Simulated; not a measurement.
# The interstitial Cu_i (void) in LiF (Fm-3m) at charge 0, part 2 of 2

One charge state (0) of a interstitial in LiF (Fm-3m), run in a cell of 54 host atoms with 1 Cu put in.

Plane-wave PAW DFT, PBEsol; relaxation and single points of a defect supercell.

So far: The starting structure; Relaxation, PBEsol.

### 3. Single point

Level of this step: plane-wave PAW DFT, PBEsol; single point of a neutral defect supercell on the structure relaxed with PBEsol; PAW set soft_1.

The relaxed structure is kept and the sampling changed to a 2×2×2 shifted mesh. This run also reports how far each state near the gap is spread, and the spin density at the nuclei.

The sampling is now a 2×2×2 shifted mesh.

q0_M1.point/input.yaml reads:

```yaml
crystal:
  checkpoint: "../q0_M1.relax.run"
  host: checkpoint
basis:
  ecutwfc: 420
  xc_grid: 2
hamiltonian:
  xc: pbesol
  pseudopotentials: { kind: paw, paw: { folder: soft_1 }, xc_functional: pbe }
kpoints:
  mp_grid: { grid: [2, 2, 2], shift: [0.5, 0.5, 0.5] }
magnetization:
  spin_polarized: true
  initial_magnetization: 1
  spin_locking: { lock_magnetization: hard }
scf:
  occupations: { method: fermi_dirac, width: 0.01 }
  max_iter: 80
output:
  forces: true
  eigenvalues: true
  charged_corrections:
    epsilon: 2.09
    static_epsilon: 9.46
    defect_position: [0.083333, 0.75, 0.75]
  eigenstates: { localisation: true }
  populations: true
  efg: {}
  band_densities: [{ bands: [v1, v1] }, { bands: [c1, c1] }]
  write_density: true
  write_potential: true
  volumetric_format: npy
checkpoint:
  read: "../q0_M1.relax.run"
  write: "../q0_M1.point.run"
  compress: false
  write_wavefunctions: false
  write_every: 100000
```

Run with:

```console
$ dft run input.yaml --threads 4 --pin off --max-ram 7536MiB --backend cpu --events-out ev --progress --plain --runs-dir out
```

Numbers of over 12 decimals in the logs are rounded to 6 here.

The program printed:

```text
[...]
crystal.checkpoint: the structure is that of <dir>, a `relax` run, at its step 7: its result, under pbesol at a charge of 0 e; 55 atoms read, 0 with a starting moment; crystal.structure_sha256 for this input is
[...]
Crystal: 55 atoms, lattice volume = 434.138 Å³
Basis set: ecut = 420 eV, 8441 PW (Γ), exchange–correlation on 120×120×120 points (8 copies of the dense FFT grid, shifted against one another)
Bands: 200, of which v1, the nominal top of the filled ones, is band 145 counted from 1 (144 counted from 0)
Symmetry: 1 space group operations
[...]
k-points: 4 of 8 (time reversal used)
[...]
Stability of the state it starts from, as read at its close in the collinear treatment: not read negative (Ritz values of 1 − χ₀K, real part plus size of imaginary part, from 1.0 to 1.3, by its mixing steps under no symmetry); [...]
Starting moments: Σ|m| = 1 μB on 55 of 55 sites; this step starts from the density that it was given
[...]
iter 1 solved again at ethr=7.45e-7 eV; its pass at ethr=3.10e-3 eV (dr2=2.15e-3 eV) is discarded
[...]
SCF iter   9: F=-33757.950451 eV  HF=-33757.950451 eV  |F-HF|=5.17e-10  |Δ(HF+E_count)|=   3.51e-9  Δρ=3.14e-7 (↑3.09e-7 ↓3.14e-7)  dr2=1.15e-9  dr2_m=2.64e-11  M=1.000 μB ∫|m|=1.051 μB  ethr=3.67e-12  ⟨swp⟩=5.5  Hψ=5818  notcnv=0
SCF 1 converged in 9 iterations: F = -33757.950451 eV  dr2 = 1.15e-9
[...]
SCF converged after 9 iterations
[...]
Magnetization: 1.0000 μB (145.0000 up, 144.0000 down)
Absolute magnetization: 1.1028 μB (∫|ρ↑−ρ↓|, with the PAW one-centre terms)
[...]
Per-site moments (μB) at R_I (Å): [(0.000767178, 0.759051), (0.00158913, 0.802628), (0.00075183, 0.760404), [... 52 left out ...]
Free energy (F): -33757.950451 eV
[...]
Internal energy: -33757.950451 eV  (E = F + TS)
E sigma→0 (E₀):  -33757.950451 eV
Fermi energy:    8.415756 (↑ 9.592709, ↓ 7.103391) eV
[...]
--- Forces (eV/Å), atoms counted from 1 ---
  atom   1  Li    -0.00265627    -0.00245595    -0.00263930
  atom   2  F     -0.01253996     0.00077673     0.00060267
  [... 2 atoms left out ...]
  atom   5  Li    -0.01832111     0.01385573    -0.01708500
  [... 6 atoms left out ...]
  atom  12  F     -0.01858551     0.02349011    -0.01496991
  atom  13  Li    -0.01839931    -0.01789539     0.01401753
  [... 2 atoms left out ...]
  atom  16  F     -0.01733680    -0.01505556     0.02396532
  atom  17  Li     0.00925181     0.00992562     0.01054133
  atom  18  F      0.01503794     0.01905428     0.01979315
  [... 16 atoms left out ...]
  atom  35  Li     0.01205687    -0.01786831    -0.01745177
  [... 1 atom left out ...]
  atom  37  Li    -0.00171352     0.00352502     0.00319244
  [... 16 atoms left out ...]
  atom  54  F      0.02380617    -0.01880094    -0.01746625
  atom  55  Cu    -0.00391076    -0.00359365    -0.00389286
  max |Σ_I F_I| component: 4.10e-6 eV/Å
--- PAW observables at the nuclei: V_zz in 10²¹ V/m², potentials from the cell's mean, atoms counted from 1 ---
  [... 8 lines on atoms farther from the defect left out ...]
  atom   5  Li V_zz =    +0.042434   η = 0.0262   by run symmetry: allowed
            electrostatic potential = -167.370199 V   contact ρ = 93.235543 e/Å³   contact ρ_s (e/Å³): all electrons +0.198149, valence +0.197418
  [... 12 lines on atoms farther from the defect left out ...]
  atom  12  F  V_zz =    +1.525930   η = 0.0075   by run symmetry: allowed
[...]
atom  13  Li V_zz =    +0.042524   η = 0.0254   by run symmetry: allowed
[...]
atom  16  F  V_zz =    +1.526184   η = 0.0081   by run symmetry: allowed
[...]
atom  17  Li V_zz =    +0.039791   η = 0.0034   by run symmetry: allowed
[...]
atom  18  F  V_zz =    +1.589556   η = 0.0004   by run symmetry: allowed
[...]
atom  35  Li V_zz =    +0.042081   η = 0.0209   by run symmetry: allowed
[...]
atom  37  Li V_zz =    -0.090421   η = 0.0724   by run symmetry: allowed
[...]
atom  54  F  V_zz =    +1.529745   η = 0.0093   by run symmetry: allowed
[...]
atom  55  Cu V_zz =    -0.369629   η = 0.0332   by run symmetry: allowed
[...]
--- Band table (eV; the first three rows and the last of 8) ---
[...]
[... further k-points left out ...]
--- Löwdin populations: 55 sites ---
  site symbol       q [e]    m [muB]
     0     Li      2.2237     0.0045
     1      F      7.7216     0.0020
  [... 2 atoms left out ...]
     4     Li      2.2629     0.0397
  [... 6 atoms left out ...]
    11      F      7.7017     0.0485
    12     Li      2.2629     0.0397
  [... 2 atoms left out ...]
    15      F      7.7017     0.0485
    16     Li      2.2621     0.0390
    17      F      7.7010     0.0509
  [... 16 atoms left out ...]
    34     Li      2.2630     0.0398
  [... 1 atom left out ...]
    36     Li      2.2236     0.0045
  [... 16 atoms left out ...]
    53      F      7.7017     0.0485
    54     Cu     18.7280     0.4949
  spilling = 0.005990 (of n_electrons = 289.000000)
--- Band densities, each state counted as filled ---
  window                                       electrons  max residual (eV)  cut levels
  bands: [v1, v1]                    1.000000 + 1.000000             3.0e-4           0
  bands: [c1, c1]                    1.000000 + 1.000000             2.0e-4           0
```

Wall time 56 s (4 threads of Arm Neoverse V2, shared host); peak memory 2.1 GiB; 3.5 min of CPU time.

Under PBEsol at a 2×2×2 shifted mesh the largest force component on this structure is 0.02 eV/Å.

From eigenstates.tsv, first k-point; energies on the run's zero. The participation number counts the atoms that a state is spread over, of 55; bands count from 0.

| spin | band | energy (eV) | occupation | participation | largest share on | share |
| --- | --- | --- | --- | --- | --- | --- |
| down | 138 | 1.544 | 1.00 | 12.6 | F14 | 0.13 |
| down | 139 | 5.312 | 1.00 | 1.2 | Cu55 | 0.92 |
| down | 140 | 5.312 | 1.00 | 1.2 | Cu55 | 0.92 |
| down | 141 | 5.527 | 1.00 | 1.3 | Cu55 | 0.87 |
| down | 142 | 5.533 | 1.00 | 1.3 | Cu55 | 0.87 |
| down | 143 | 5.533 | 1.00 | 1.3 | Cu55 | 0.87 |
| down | 144 | 8.655 | 0.00 | 8.2 | Cu55 | 0.29 |
| down | 145 | 11.092 | 0.00 | 49.8 | F46 | 0.03 |
| down | 146 | 11.669 | 0.00 | 38.7 | Cu55 | 0.06 |
| down | 147 | 11.790 | 0.00 | 24.9 | Cu55 | 0.10 |
| down | 148 | 11.791 | 0.00 | 24.9 | Cu55 | 0.10 |
| up | 139 | 5.204 | 1.00 | 1.2 | Cu55 | 0.91 |
| up | 140 | 5.204 | 1.00 | 1.2 | Cu55 | 0.91 |
| up | 141 | 5.404 | 1.00 | 1.3 | Cu55 | 0.86 |
| up | 142 | 5.411 | 1.00 | 1.3 | Cu55 | 0.86 |
| up | 143 | 5.411 | 1.00 | 1.3 | Cu55 | 0.86 |
| up | 144 | 8.066 | 1.00 | 7.8 | Cu55 | 0.29 |
| up | 145 | 11.009 | 0.00 | 48.2 | Cu55 | 0.04 |
| up | 146 | 11.459 | 0.00 | 34.7 | Cu55 | 0.08 |
| up | 147 | 11.462 | 0.00 | 17.7 | Cu55 | 0.14 |
| up | 148 | 11.462 | 0.00 | 17.7 | Cu55 | 0.14 |
| up | 149 | 12.141 | 0.00 | 45.3 | F46 | 0.05 |

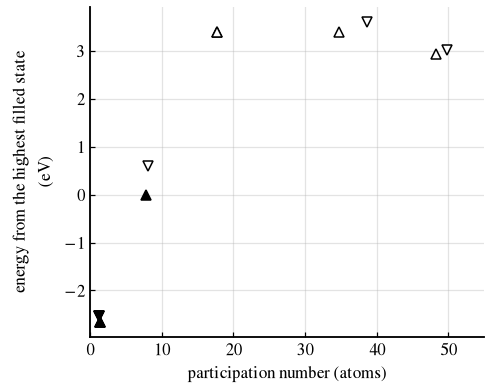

States next to the filling edge at the first k-point: energy against spread. Filled marks are occupied, open marks empty; triangles up and down are the spins.

Under PBEsol at the first k-point of a 2×2×2 shifted mesh, the highest filled state is spin up, spread over 8 of 55 atoms, and the lowest empty one, 0.59 eV above it, is spin down, spread over 8 of 55 atoms.

Löwdin populations of the atoms near the centre, and their excess over far atoms of the same element, which can also hold differences between inequivalent host sites (the log counts sites from 0):

| atom | distance from the centre (Å) | electrons | excess |
| --- | --- | --- | --- |
| Cu55 | 0.02 | 18.728 | - |
| F54 | 2.08 | 7.702 | -0.019 |
| F12 | 2.08 | 7.702 | -0.019 |
| F16 | 2.09 | 7.702 | -0.019 |
| F18 | 2.09 | 7.701 | -0.019 |
| Li17 | 2.17 | 2.262 | 0.042 |
| Li13 | 2.18 | 2.263 | 0.042 |
| Li5 | 2.19 | 2.263 | 0.042 |

The largest moments in the atoms' spheres: Cu55 0.08, F18 0.05, F16 0.05, F54 0.05, F12 0.05, Li17 0.02 μB.

Isotropic hyperfine couplings from the contact spin densities (Fermi contact term with core polarisation, no dipolar part), the largest:

| atom | isotope | distance from the centre (Å) | contact spin density (e/Å³) | A (MHz) |
| --- | --- | --- | --- | --- |
| Cu55 | 63Cu | 0.02 | 32.2 | 5659.3 |
| F18 | 19F | 2.09 | 1.77 | 1103.7 |
| F54 | 19F | 2.08 | 1.72 | 1071.8 |
| F16 | 19F | 2.09 | 1.72 | 1071.6 |
| F12 | 19F | 2.08 | 1.72 | 1071.3 |
| Li35 | 7Li | 2.19 | 0.198 | 51.1 |
| Li5 | 7Li | 2.19 | 0.198 | 51.0 |
| Li13 | 7Li | 2.18 | 0.198 | 51.0 |
| Li17 | 7Li | 2.17 | 0.197 | 50.7 |
| F42 | 19F | 3.37 | 0.0545 | 34.0 |

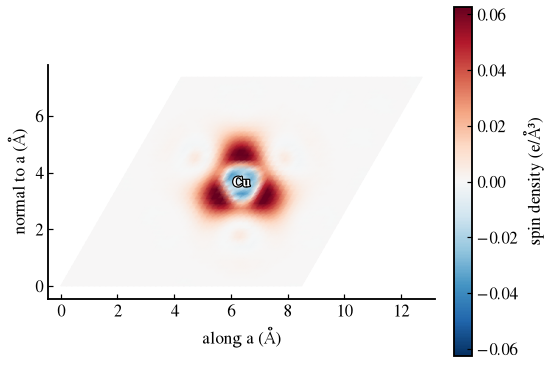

Spin density in the ac plane at fractional y = 0.750, through the centre, with atoms of Cu within 0.45 Å of it.

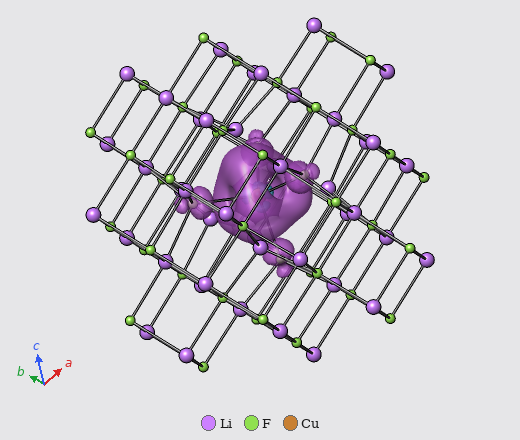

Surfaces of spin density = ±0.032 e/Å³, which hold about 50 % of the integral of its size. The two colours are the two signs. Atoms within 5.5 Å of the centre are drawn.

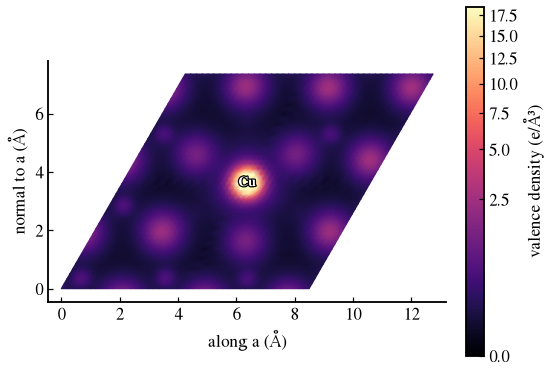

Valence density in the ac plane at fractional y = 0.750, through the centre, with atoms of Cu within 0.45 Å of it. It is the smooth field of the valence electrons, not physical close to the nuclei. The colour scale is stretched toward low values.

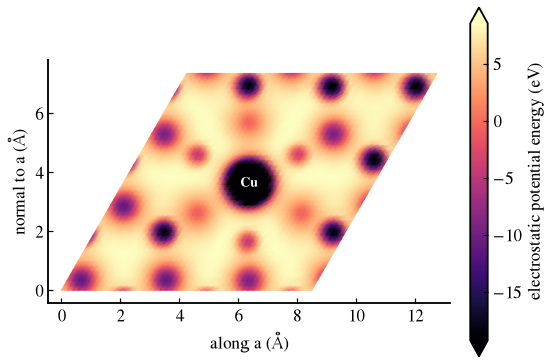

Electrostatic potential energy in the ac plane at fractional y = 0.750, through the centre, with atoms of Cu within 0.45 Å of it. With pseudopotentials it is smooth inside the atoms' cores, unlike the true potential.

From the caveats of place-levels on the PBEsol run of this state at a 2×2×2 shifted mesh, each cut to its opening words:

- charge 0 (1 μB): its alignment with the host at atomic sites is doubtful: the mean over the far sites moves by +0.0508 eV from their farther parts to their nearer, more than [...]

### 4. What came out

```yaml
charge: 0
total_moment: 1.00 μB, locked in the input
energy_gained_in_the_first_finished_relaxation_of_this_state_as_set_up: 8.20 eV, from the start as set up
largest_displacement_from_the_places_given_at_the_start: 0.46 Å
neighbours_of_cu55: F 2.07, F 2.09, F 2.09, F 2.09, Li 2.18, Li 2.18, Li 2.18, Li 2.19 Å
highest_filled_state_at_the_first_k_point: spin up, spread over 8 of 55 atoms
lowest_empty_state_at_the_first_k_point: 0.59 eV above it, spin down, spread over 8 of 55 atoms
largest_contact_hyperfine_coupling: 5659 MHz (63Cu, Cu55)
```

In words: At charge 0 the cell relaxes by 8.20 eV from its start (a figure that depends in part on that start) in its first finished relaxation; after the last one (PBEsol) atoms stand up to 0.46 Å from the places given at the start; at the first k-point the highest filled state is spread over 8 of 55 atoms and the lowest empty one lies 0.59 eV above it. place-levels (PBEsol) holds charge 0 at 1 μB, and puts (+1/0) at 6.92 eV above the valence top, with a gap of 9.06 eV. The energy fell by 8.199 eV from the randomly displaced start; against the sites as typed, Li5 ends farthest off, by 0.46 Å, once the mean shift is taken out. Limits: the images are only 8.5 Å apart; PBEsol makes the gap too small and tends to spread out bound carriers.

[Logs are printed without paths, hosts, clocks, repeated set-up lines and the standing remarks that a program may print on its own settings, such as how far it seeks lower states.]

[Hosts, paths, dates, database ids (printed as entryN), source tags and the programs' standing remarks are cut or masked in the printed files.]

[A defect's name tells the site on which it was built; relaxed atoms can leave that site.]

[For some hosts the program warned that the k-mesh of the response run may be too coarse for force constants and the static dielectric constant; such warnings are not shown here.]
